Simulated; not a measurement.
## Geometry relaxation of TiO2

- system: TiO2 (P4₂/mnm, 6 atoms in the cell)
- method: DFT, r2SCAN, plane-wave PAW, default files, scalar-relativistic, no spin polarisation

The structure derives from an entry of the Crystallography Open Database. It belongs to a series of runs on one base structure; here: functional r2SCAN, ions relaxed at fixed cell.

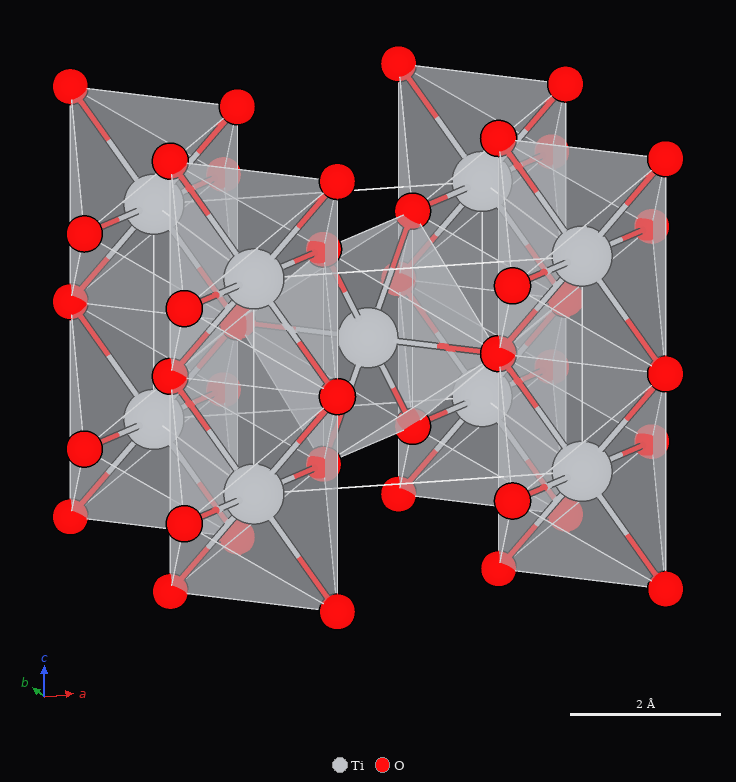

The starting structure (polyhedral view of the cell of the calculation, seen slightly off an axis; polyhedra are completed across the faces of the cell).

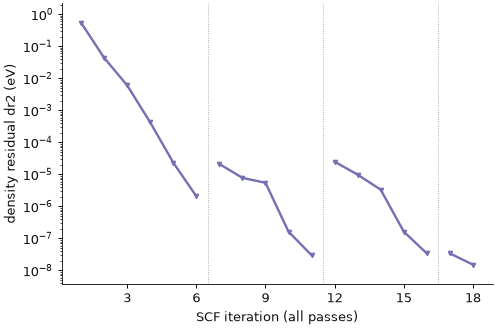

Convergence of the self-consistent field: density residual dr2 against the SCF iteration. Dotted lines part the SCF passes that the log prints in full.

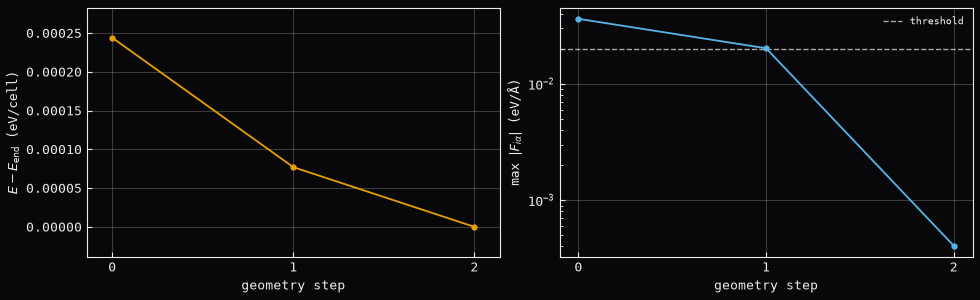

Progress of the relaxation, step by step (the first geometry is step 0 here and step 1 in the log). The atoms keep their places (all moves are under 0.005 Å). The cell doesn't change. The space group stays P4_2/mnm (No. 136). After 2 geometry steps the energy has fallen by 0.2 meV per cell of the calculation. Largest force component: 0.036 eV/Å at the start, 0.00041 eV/Å at the end. (Atoms are counted from 1 in the order of the input.)

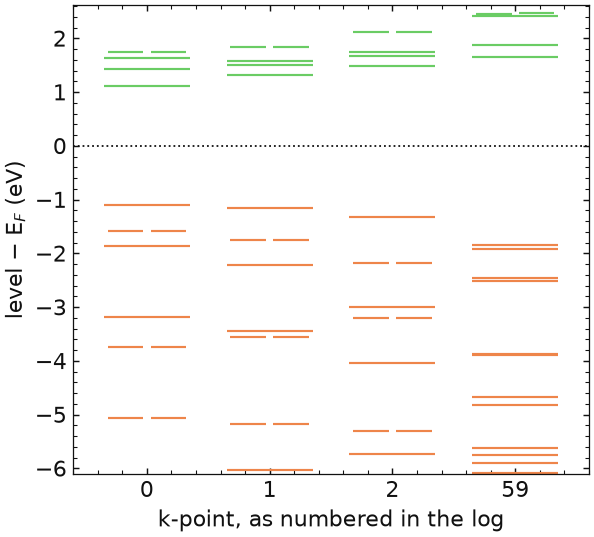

Kohn–Sham levels near the Fermi level (dotted) at the few k-points that the log prints; levels within 0.02 eV of each other stand side by side. Among these points the highest filled and lowest empty levels are 2.22 eV apart, which is the gap on the mesh.

These pictures come from the run below.

**Input file**
```yaml
crystal:
  lattice:
    - [4.5922, 0.0, 0.0]
    - [0.0, 4.5922, 0.0]
    - [0.0, 0.0, 2.9574]
  atoms:
    - { symbol: Ti, position: [0.0, 0.0, 0.0] }
    - { symbol: Ti, position: [0.5, 0.5, 0.5] }
    - { symbol: O, position: [0.30496, 0.30496, 0.0] }
    - { symbol: O, position: [0.19504, 0.80496, 0.5] }
    - { symbol: O, position: [0.69504, 0.69504, 0.0] }
    - { symbol: O, position: [0.80496, 0.19504, 0.5] }
kpoints:
  mp_grid: { grid: [7, 7, 11] }
scf:
  occupations: { method: fermi_dirac, width: 0.01 }
hamiltonian:
  xc: r2scan
  pseudopotentials: { kind: paw }
output:
  forces: true
  stress: true
  populations: true
  efg:
    quadrupole_moments_barn: { Ti: 0.247, O: -0.02558 }
    contact_densities: true
relax:
  f_tol: 0.02
  max_steps: 60
```

Run as:
```bash
dft run input.yaml --threads 1 --pin off --max-ram 3072MiB --backend cpu --events-out ev --progress --plain --runs-dir out
```

**What the program printed**
```
Warning: output.stress: scf.convergence.dr2_threshold = 1e-7 eV (the SCF's general default) is looser than the 6e-10 eV advised for a printed stress (1e-10 eV for each atom of the cell: 6). What an SCF threshold leaves in a stress goes as its square root, and in the free energy as the threshold itself, and one threshold admits the most on a small cell: of the crystals measured, under no hybrid functional and no lock of the moments, on runs that ended without the residual-converged pass, on stresses that held no estimate of that error, the worst erred by over 100 MPa in a component at 1e-7 eV an atom and by under 5 at 1e-10. Every solve of this run answers to scf.convergence.dr2_threshold, and the tensor of one is reported: a single SCF on the reported geometry and on this run's grids (its basis.xc_grid and basis.ecutrho_ratio typed), with scf.convergence.dr2_threshold at 6e-10 eV or tighter, prints it and tightens no other solve. Else set scf.convergence.dr2_threshold to 6e-10 eV or tighter. The threshold is an SCF's pass mark: one that does not reach it within its budget of iterations ends unconverged, or closes short of it on a stop that the run arms, and scf.convergence.dr2_threshold's page says what that costs each kind of run
Engine: dft, aarch64-unknown-linux-gnu
Pseudopotentials: kind: paw
Pseudopotential: Ti, paw, valence charge 12, recommended cutoff 500 eV (meta_gga), Ti.paw
Pseudopotential: O, paw, valence charge 6, recommended cutoff 500 eV (meta_gga), O.paw
Functional definition: r2SCAN
  parameter k0 = 0.174
  parameter k1 = 0.065
  parameter a1 = 4.9479
  exchange = r2scan_x(k0 = k0, k1 = k1, a1 = a1)
  correlation = r2scan_c
Crystal: 6 atoms, lattice volume = 62.367 Å³
Basis set: ecut = 500 eV, 1559 PW (Γ), exchange–correlation on 144×144×96 points (64 copies of the dense FFT grid, shifted against one another)
Bands: 30, of which v1, the nominal top of the filled ones, is band 24 counted from 1 (23 counted from 0)
Symmetry: 16 space group operations
Space group: P42/mnm (ITA 136), of the structure as read, at distance tolerance 4.0e-5 Å
k-points: 60 of 539
Non-local potential: Ti, projectors of the file, l = 0: 3, l = 1: 2, l = 2: 3, l = 3: 1
Non-local potential: O, projectors of the file, l = 0: 2, l = 1: 2, l = 2: 1
PAW form: soft (Blöchl's): semilocal exchange-correlation on the pseudo side does not see the compensation charge
PAW frozen core: Ti, regenerated for the run's functional (the file was generated under x = pbe(κ = 0.804, μ = 0.2195149727645171), c = pbe(β = 0.06672455060314922))
PAW frozen core: O, regenerated for the run's functional (the file was generated under x = pbe(κ = 0.804, μ = 0.2195149727645171), c = pbe(β = 0.06672455060314922))
PAW one-centre angular grid: Ti, 590 points (default); XC on 160 Gauss nodes
PAW one-centre angular grid: O, 302 points (default); XC on 160 Gauss nodes
Initial density: superposition of atomic densities (neutral atoms: chi_scale 0, normalization atom), corrected by the library's trained network
Initial wavefunctions: pseudopotential atomic-orbital guess
Functional: x = r2scan, c = r2scan; τ floored in thin density (d = 2e-4 eV/Å³)
SCF iter   1: F=—  HF=-7292.561510 eV  |F-HF|=—  |Δ(HF+E_count)|=         —  Δρ=2.75e-2  dr2=5.49e-1  dr2_τ=3.86e-1  ethr=1.77e-3  ⟨swp⟩=6.0  Hψ=7423  notcnv=0
preconditioner: auto → Resta (q_TF=auto, 2.612 Å⁻¹)  ε∞=7.3  [insulator: Δε(μ)=2.747 eV  Ē_g=10.567 eV  σ=0.010 eV  W_gap=1.00  n_scr=18 (ndim 8)  ℏωp=26.6 eV  f_vac=0.016  D(μ)=0.00/eV (n_scr^D=0)  ε∞_Penn≈7.3]
SCF iter   2: F=—  HF=-7292.583022 eV  |F-HF|=—  |Δ(HF+E_count)|=   2.15e-2  Δρ=1.21e-2  dr2=4.39e-2  dr2_τ=2.80e-2  ethr=1.14e-3  ⟨swp⟩=3.0  Hψ=3962  notcnv=0  defer=84
SCF iter   3: F=—  HF=-7292.577658 eV  |F-HF|=—  |Δ(HF+E_count)|=   5.36e-3  Δρ=4.04e-3  dr2=6.05e-3  dr2_τ=5.38e-4  ethr=9.16e-5  ⟨swp⟩=2.0  Hψ=2952  notcnv=0  defer=84
SCF iter   4: F=—  HF=-7292.577466 eV  |F-HF|=—  |Δ(HF+E_count)|=   1.93e-4  Δρ=1.16e-3  dr2=4.21e-4  dr2_τ=1.05e-4  ethr=1.26e-5  ⟨swp⟩=2.0  Hψ=2704  notcnv=0  defer=84
SCF iter   5: F=—  HF=-7292.577535 eV  |F-HF|=—  |Δ(HF+E_count)|=   6.88e-5  Δρ=1.83e-4  dr2=2.33e-5  dr2_τ=1.47e-6  ethr=8.76e-7  ⟨swp⟩=2.1  Hψ=2775  notcnv=0  defer=84
SCF iter   6: F=-7292.577539 eV  HF=-7292.577540 eV  |F-HF|=8.04e-7  |Δ(HF+E_count)|=   5.69e-6  Δρ=4.96e-5  dr2=2.08e-6  dr2_τ=1.06e-7  ethr=2.08e-8  ⟨swp⟩=4.0  Hψ=5790  notcnv=0
SCF 1 converged in 6 iterations: F = -7292.577539 eV  dr2 = 2.08e-6
  greatest PAW one-centre occupation: 1.000 electrons in one spin orbital (limit 2), on the Ti atom at site 1 (counted from 0), in its partial waves of l = 0
relax step   1: F+E_penalty+E_count = -7292.57753941 eV  Δ(F+E_penalty+E_count) = +0.000e0 eV  max|allowed force component| = 3.628e-2 eV/Å  Δτ_max = 0.0000 Å  (6 SCF iters, dr2 threshold 1.00e-5 eV, accepted)
Initial density: handed on by an earlier stage of this run
Initial wavefunctions: those handed on with the density
iter 1 solved again at ethr=4.21e-8 eV; its pass at ethr=3.10e-3 eV (dr2=2.02e-5 eV) is discarded
SCF iter   1: F=—  HF=-7292.577709 eV  |F-HF|=—  |Δ(HF+E_count)|=         —  Δρ=1.69e-4  dr2=2.12e-5  dr2_τ=2.01e-4  ethr=4.21e-8  ⟨swp⟩=1.7  Hψ=5198  notcnv=0  defer=84
preconditioner: auto → Resta (q_TF=auto, 2.612 Å⁻¹)  ε∞=7.9  [insulator: Δε(μ)=2.227 eV  Ē_g=10.107 eV  σ=0.010 eV  W_gap=1.00  n_scr=18 (ndim 8)  ℏωp=26.6 eV  f_vac=0.020  D(μ)=0.00/eV (n_scr^D=0)  ε∞_Penn≈7.9]
SCF iter   2: F=—  HF=-7292.577708 eV  |F-HF|=—  |Δ(HF+E_count)|=   5.40e-7  Δρ=1.00e-4  dr2=7.81e-6  dr2_τ=3.45e-7  ethr=4.21e-8  ⟨swp⟩=2.4  Hψ=2755  notcnv=0  defer=84
SCF iter   3: F=—  HF=-7292.577707 eV  |F-HF|=—  |Δ(HF+E_count)|=   1.25e-6  Δρ=9.44e-5  dr2=5.48e-6  dr2_τ=6.95e-7  ethr=1.63e-8  ⟨swp⟩=2.0  Hψ=2676  notcnv=0  defer=84
SCF iter   4: F=—  HF=-7292.577706 eV  |F-HF|=—  |Δ(HF+E_count)|=   8.75e-7  Δρ=2.09e-5  dr2=1.63e-7  dr2_τ=1.36e-8  ethr=1.14e-8  ⟨swp⟩=2.0  Hψ=2340  notcnv=0  defer=84
SCF iter   5: F=-7292.577706 eV  HF=-7292.577706 eV  |F-HF|=2.78e-9  |Δ(HF+E_count)|=   5.76e-8  Δρ=6.21e-6  dr2=2.99e-8  dr2_τ=1.30e-9  ethr=2.08e-10  ⟨swp⟩=4.0  Hψ=5798  notcnv=0
SCF 2 converged in 5 iterations: F = -7292.577706 eV  dr2 = 2.99e-8
relax step   2: F+E_penalty+E_count = -7292.57770616 eV  Δ(F+E_penalty+E_count) = -1.668e-4 eV  max|allowed force component| = 2.026e-2 eV/Å  Δτ_max = 0.0010 Å  (5 SCF iters, accepted)
SCF iter   1: F=—  HF=-7292.577786 eV  |F-HF|=—  |Δ(HF+E_count)|=         —  Δρ=2.01e-4  dr2=2.50e-5  dr2_τ=3.23e-4  ethr=7.06e-7  ⟨swp⟩=2.0  Hψ=3907  notcnv=0  defer=84
preconditioner: auto → Resta (q_TF=auto, 2.612 Å⁻¹)  ε∞=7.9  [insulator: Δε(μ)=2.219 eV  Ē_g=10.104 eV  σ=0.010 eV  W_gap=1.00  n_scr=18 (ndim 8)  ℏωp=26.6 eV  f_vac=0.020  D(μ)=0.00/eV (n_scr^D=0)  ε∞_Penn≈7.9]
SCF iter   2: F=—  HF=-7292.577786 eV  |F-HF|=—  |Δ(HF+E_count)|=   7.75e-8  Δρ=1.21e-4  dr2=9.83e-6  dr2_τ=3.80e-7  ethr=5.22e-8  ⟨swp⟩=2.1  Hψ=3086  notcnv=0  defer=84
SCF iter   3: F=—  HF=-7292.577783 eV  |F-HF|=—  |Δ(HF+E_count)|=   2.25e-6  Δρ=7.92e-5  dr2=3.33e-6  dr2_τ=4.85e-7  ethr=2.05e-8  ⟨swp⟩=2.0  Hψ=2676  notcnv=0  defer=84
SCF iter   4: F=—  HF=-7292.577783 eV  |F-HF|=—  |Δ(HF+E_count)|=   4.22e-7  Δρ=2.46e-5  dr2=1.63e-7  dr2_τ=2.33e-8  ethr=6.95e-9  ⟨swp⟩=2.1  Hψ=2354  notcnv=0  defer=84
SCF iter   5: F=-7292.577783 eV  HF=-7292.577783 eV  |F-HF|=3.51e-9  |Δ(HF+E_count)|=   8.66e-8  Δρ=8.31e-6  dr2=3.41e-8  dr2_τ=2.30e-9  ethr=2.08e-10  ⟨swp⟩=4.0  Hψ=5780  notcnv=0
SCF 3 converged in 5 iterations: F = -7292.577783 eV  dr2 = 3.41e-8
relax step   3: F+E_penalty+E_count = -7292.57778309 eV  Δ(F+E_penalty+E_count) = -7.693e-5 eV  max|allowed force component| = 4.061e-4 eV/Å  Δτ_max = 0.0013 Å  (5 SCF iters, accepted)
NSCF: frozen V_eff on 60 k-points
the band table was solved once a step of the walk had ended and its energy, with any forces and stress, was formed, with the checks that follow a solve (8108 applications of the Hamiltonian). They found nothing against the state; the energy, forces and stress were not computed again (output.eigenvalues in the input reference)
iter 1 solved again at ethr=7.11e-11 eV; its pass at ethr=3.10e-3 eV (dr2=3.41e-8 eV) is discarded
SCF iter   1: F=—  HF=-7292.577783 eV  |F-HF|=—  |Δ(HF+E_count)|=         —  Δρ=8.31e-6  dr2=3.41e-8  dr2_τ=2.29e-9  ethr=7.11e-11  ⟨swp⟩=1.0  Hψ=7959  notcnv=0
preconditioner: auto → Resta (q_TF=auto, 2.612 Å⁻¹)  ε∞=7.9  [insulator: Δε(μ)=2.218 eV  Ē_g=10.103 eV  σ=0.010 eV  W_gap=1.00  n_scr=18 (ndim 8)  ℏωp=26.6 eV  f_vac=0.020  D(μ)=0.00/eV (n_scr^D=0)  ε∞_Penn≈7.9]
SCF iter   2: F=-7292.577783 eV  HF=-7292.577783 eV  |F-HF|=2.41e-9  |Δ(HF+E_count)|=   4.95e-9  Δρ=5.13e-6  dr2=1.52e-8  dr2_τ=1.05e-9  ethr=7.11e-11  ⟨swp⟩=3.2  Hψ=4454  notcnv=0
SCF 4 converged in 2 iterations: F = -7292.577783 eV  dr2 = 1.52e-8
NSCF: frozen V_eff on 60 k-points
the band table was solved once a step of the walk had ended and its energy, with any forces and stress, was formed, with the checks that follow a solve (7124 applications of the Hamiltonian). They found nothing against the state; the energy, forces and stress were not computed again (output.eigenvalues in the input reference)
SCF converged after 2 iterations
Free energy (F): -7292.577783 eV
Harris-Foulkes:  -7292.577783 eV  (|F-HF|=2.41e-9)
Internal energy: -7292.577783 eV  (E = F + TS)
E sigma→0 (E₀):  -7292.577783 eV
Fermi energy:    9.935101 eV
--- Per-component energies (eV) ---
  E_band       = -440.244966
  E_kinetic    = 1251.188598
  E_local      = -3076.106858  (includes V_loc(G=0)·N_el)
  E_nonlocal   = 191.763583
  E_hartree    = 1169.205131
  E_xc         = -482.953220
  E_vxc        = -693.288525  (∫ρ·V_xc dr)
  E_paw        = -2747.311542  (= ΣΔE_a)
  E_vpaw       = -497.811714  (= ΣTr[D̂ρ^β])
  E_aug_tail   = 0.004725  (compensation charges beyond the density's cutoff)
  E_vtau       = 45.592628  (kinetic-family band-sum trace: ∫τ·v_τ [+ j·A + Jᵃ·Aᵃ] dr)
  E_ewald      = -3597.733523
  E_core_change = -0.634678  (= ΣΔE_core)
  E_smearing   = -0.000000  (= −TS)
  E_closure    = -0.000000  (closes the sum)
  Σ components = -7292.577783   (vs F -7292.577783, Δ=0.00e0)
--- Forces (eV/Å), atoms counted from 1 ---
  atom   1  Ti     0.00000000    -0.00000000     0.00000000
  atom   2  Ti     0.00000000     0.00000000     0.00000000
  atom   3  O     -0.00040208    -0.00040208     0.00000000
  atom   4  O      0.00040208    -0.00040208     0.00000000
  atom   5  O      0.00040208     0.00040208     0.00000000
  atom   6  O     -0.00040208     0.00040208     0.00000000
  max |Σ_I F_I| component: 2.60e-18 eV/Å
--- Stress (GPa, compression-positive) ---
        0.276785       0.000000       0.000000
        0.000000       0.276785       0.000000
        0.000000       0.000000      -0.321217
  P = ⅓ Tr σ = 0.0775 GPa (0.775 kbar)
--- PAW observables at the nuclei: V_zz in 10²¹ V/m², potentials from the cell's mean, atoms counted from 1 ---
  atom   1  Ti V_zz =    -2.191835   η = 0.2027   by run symmetry: allowed   C_q = -13.0906 MHz
            electrostatic potential = -2526.029914 V   contact ρ = 56729.935132 e/Å³
  atom   2  Ti V_zz =    -2.191835   η = 0.2027   by run symmetry: allowed   C_q = -13.0906 MHz
            electrostatic potential = -2526.029914 V   contact ρ = 56729.935132 e/Å³
  atom   3  O  V_zz =    -2.617180   η = 0.8974   by run symmetry: allowed   C_q = +1.6188 MHz
            electrostatic potential = -624.829135 V   contact ρ = 2152.298596 e/Å³
  atom   4  O  V_zz =    -2.617180   η = 0.8974   by run symmetry: allowed   C_q = +1.6188 MHz
            electrostatic potential = -624.829135 V   contact ρ = 2152.298596 e/Å³
  atom   5  O  V_zz =    -2.617180   η = 0.8974   by run symmetry: allowed   C_q = +1.6188 MHz
            electrostatic potential = -624.829135 V   contact ρ = 2152.298596 e/Å³
  atom   6  O  V_zz =    -2.617180   η = 0.8974   by run symmetry: allowed   C_q = +1.6188 MHz
            electrostatic potential = -624.829135 V   contact ρ = 2152.298596 e/Å³
--- Band table (eV; the first three rows and the last of 60) ---
  k-point 0: bands = ["-50.3379", "-50.3203", "-25.5910", "-25.5910", "-25.4127", "-25.4127", "-25.3663", "-25.3304", "-10.4302", "-9.2786", "-8.5172", "-8.5172", "2.9494", "3.3245", "3.8144", "4.8644", "4.8644", "6.1934", "6.1934", "6.7510", "8.0711", "8.3465", "8.3465", "8.8264", "11.0440", "11.3696", "11.5766", "11.6768", "11.6768", "13.5505"]
  k-point 1: bands = ["-50.3343", "-50.3174", "-25.5810", "-25.5810", "-25.4111", "-25.4111", "-25.4033", "-25.3694", "-10.3421", "-9.2276", "-8.5603", "-8.5603", "3.0710", "3.4166", "3.9118", "4.7639", "4.7639", "6.3758", "6.3758", "6.4961", "7.7199", "8.1819", "8.1819", "8.7825", "11.2562", "11.4475", "11.5220", "11.7814", "11.7814", "13.6815"]
  k-point 2: bands = ["-50.3247", "-50.3098", "-25.5536", "-25.5536", "-25.5013", "-25.4728", "-25.4072", "-25.4072", "-10.0979", "-9.0971", "-8.6756", "-8.6756", "3.4079", "3.6655", "4.1999", "4.6262", "4.6262", "5.8957", "6.7342", "6.7342", "6.9440", "7.7464", "7.7464", "8.6067", "11.4232", "11.6071", "11.6879", "12.0491", "12.0491", "13.4966"]
  k-point 59: bands = ["-50.2893", "-50.2891", "-25.8024", "-25.8002", "-25.4483", "-25.4451", "-25.4139", "-25.4137", "-9.2029", "-9.1305", "-8.8761", "-8.8007", "3.8552", "4.0312", "4.1885", "4.3137", "5.1115", "5.2664", "6.0376", "6.0674", "7.4160", "7.4688", "8.0207", "8.0861", "11.5892", "11.8145", "12.3585", "12.3933", "12.4131", "12.6007"]
--- Relaxed structure (3 steps of the walk, 3 accepted, 0 SCFs on fresh bases) ---
  F+E_penalty+E_count = -7292.57778309 eV   max|allowed force component| = 4.061e-4 eV/Å
  atoms:
    - { symbol: Ti, position: [1.180482309661496e-20, -1.180482309661496e-20, 0.0] }
    - { symbol: Ti, position: [0.5, 0.5, 0.5] }
    - { symbol: O, position: [0.30459563718260124, 0.30459563718260124, 0.0] }
    - { symbol: O, position: [0.1954043628173987, 0.8045956371826013, 0.5] }
    - { symbol: O, position: [0.6954043628173987, 0.6954043628173987, 0.0] }
    - { symbol: O, position: [0.8045956371826013, 0.1954043628173987, 0.5] }
--- Löwdin populations: 6 sites ---
  site symbol       q [e]
     0     Ti     10.5398
     1     Ti     10.5398
     2      O      6.6892
     3      O      6.6892
     4      O      6.6892
     5      O      6.6892
  spilling = 0.003410 (of n_electrons = 48.000000)
```

**File populations.tsv**
```
# site	symbol	l	j	q
# orbitals = lowdin
# n_electrons = 48.000000
# spilling = 0.003410
0	Ti	0_3S	-	1.926620
0	Ti	0_4S	-	0.435177
0	Ti	1_3P	-	5.987828
0	Ti	2_3D	-	2.190146
1	Ti	0_3S	-	1.926620
1	Ti	0_4S	-	0.435177
1	Ti	1_3P	-	5.987828
1	Ti	2_3D	-	2.190146
2	O	0_2S	-	1.760910
2	O	1_2P	-	4.928278
3	O	0_2S	-	1.760910
3	O	1_2P	-	4.928278
4	O	0_2S	-	1.760910
4	O	1_2P	-	4.928278
5	O	0_2S	-	1.760910
5	O	1_2P	-	4.928278
```

**Trajectory as extended XYZ (Å, eV, eV/Å), 3 frames, from step=1 to step=3**
```
6
Lattice="4.5922 0.0000 0.0000 0.0000 4.5922 0.0000 0.0000 0.0000 2.9574" Properties=species:S:1:pos:R:3:forces:R:3 step=1 energy=-7292.57754
Ti    0.0000    0.0000    0.0000    0.0000   0.0000   0.0000
Ti    2.2961    2.2961    1.4787    0.0000   0.0000   0.0000
O     1.4004    1.4004    0.0000   -0.0363  -0.0363   0.0000
O     0.8957    3.6965    1.4787    0.0363  -0.0363   0.0000
O     3.1918    3.1918    0.0000    0.0363   0.0363   0.0000
O     3.6965    0.8957    1.4787   -0.0363   0.0363   0.0000
6
Lattice="4.5922 0.0000 0.0000 0.0000 4.5922 0.0000 0.0000 0.0000 2.9574" Properties=species:S:1:pos:R:3:forces:R:3 step=2 energy=-7292.57771
Ti    0.0000    0.0000    0.0000    0.0000   0.0000   0.0000
Ti    2.2961    2.2961    1.4787    0.0000   0.0000   0.0000
O     1.3997    1.3997    0.0000   -0.0203  -0.0203   0.0000
O     0.8964    3.6958    1.4787    0.0203  -0.0203   0.0000
O     3.1925    3.1925    0.0000    0.0203   0.0203   0.0000
O     3.6958    0.8964    1.4787   -0.0203   0.0203   0.0000
6
Lattice="4.5922 0.0000 0.0000 0.0000 4.5922 0.0000 0.0000 0.0000 2.9574" Properties=species:S:1:pos:R:3:forces:R:3 step=3 energy=-7292.57778
Ti    0.0000    0.0000    0.0000    0.0000   0.0000   0.0000
Ti    2.2961    2.2961    1.4787    0.0000   0.0000   0.0000
O     1.3988    1.3988    0.0000   -0.0004  -0.0004   0.0000
O     0.8973    3.6949    1.4787    0.0004  -0.0004   0.0000
O     3.1934    3.1934    0.0000    0.0004   0.0004   0.0000
O     3.6949    0.8973    1.4787   -0.0004   0.0004   0.0000
```

**Results in brief**

```csv
quantity,value
outcome,converged
space group (tolerance 0.01 Å),P4₂/mnm (136)
electrons treated,48
free energy,−7292.5778 eV
Fermi energy,9.935 eV
gap on the k-point mesh,2.22 eV
pressure,0.08 GPa
final volume,62.37 Å³
field gradient V_zz (10²¹ V/m²),"Ti −2.19, Ti −2.19, O −2.62, O −2.62, O −2.62, O −2.62"
largest force (length of the vector) at the end,0.001 eV/Å
final cell,"a = 4.592 Å, b = 4.592 Å, c = 2.957 Å, α = 90.00°, β = 90.00°, γ = 90.00°"
hardware,"1 thread of Arm Neoverse V2, 24 GiB of memory available, shared host"
wall time,49 s
peak memory,0.61 GiB
```

Warnings of the run: the SCF threshold is looser than advised for the printed stress.
